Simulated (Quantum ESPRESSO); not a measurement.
# Phonon branches of CdF₂

CdF₂ (space group Fm3̄m, No. 225); a = 5.307 Å. Frequencies computed with LDA in Quantum ESPRESSO from force constants that density-functional perturbation theory gave on 4 × 4 × 4 wavevectors (a plane-wave cutoff of 612 eV and 8 × 8 × 8 k-points), at the computed lattice constants. The density of states beside it is slightly smoothed.

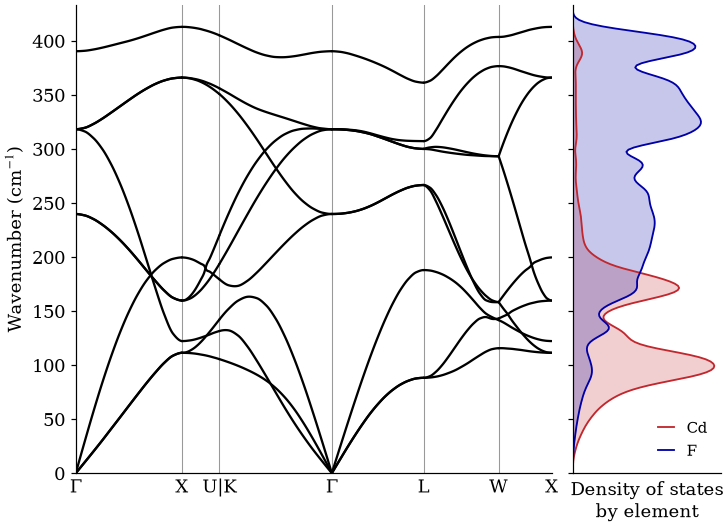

On the lines shown the spectrum ends at 413 cm⁻¹, at X. In the lowest 30 % of the frequency range Cd has 85 % of the density of states, in the highest quarter F has 96 %. Half of the modes lie below 224 cm⁻¹. Along Γ–X, for example, the two lowest branches coincide: they are the transverse acoustic pair, which reaches 111 cm⁻¹ at X.

Measured cost of this study's runs, whether or not they are used above (LDA, CdF2, 3 atoms, k-mesh 8×8×8, cutoff 45 Ry), on shared hosts:

| program | run | q-mesh | hardware | wall time |
| --- | --- | --- | --- | --- |
| Quantum ESPRESSO's pw.x | SCF | – | 4 MPI ranks of Intel Xeon Platinum 8559C (Emerald Rapids) | 5.4 s |
| Quantum ESPRESSO's ph.x | phonons by linear response | 4×4×4 | 4 MPI ranks of Intel Xeon Platinum 8559C (Emerald Rapids) | 47 min |
| Quantum ESPRESSO's matdyn.x | phonon dispersion | 4×4×4 | 1 thread of Intel Xeon Platinum 8559C (Emerald Rapids) | 1.3 s |

Each time is that of one step. Some steps read the files of earlier runs, which need not all be listed here.

[This study's Quantum ESPRESSO runs used version 7.5.]
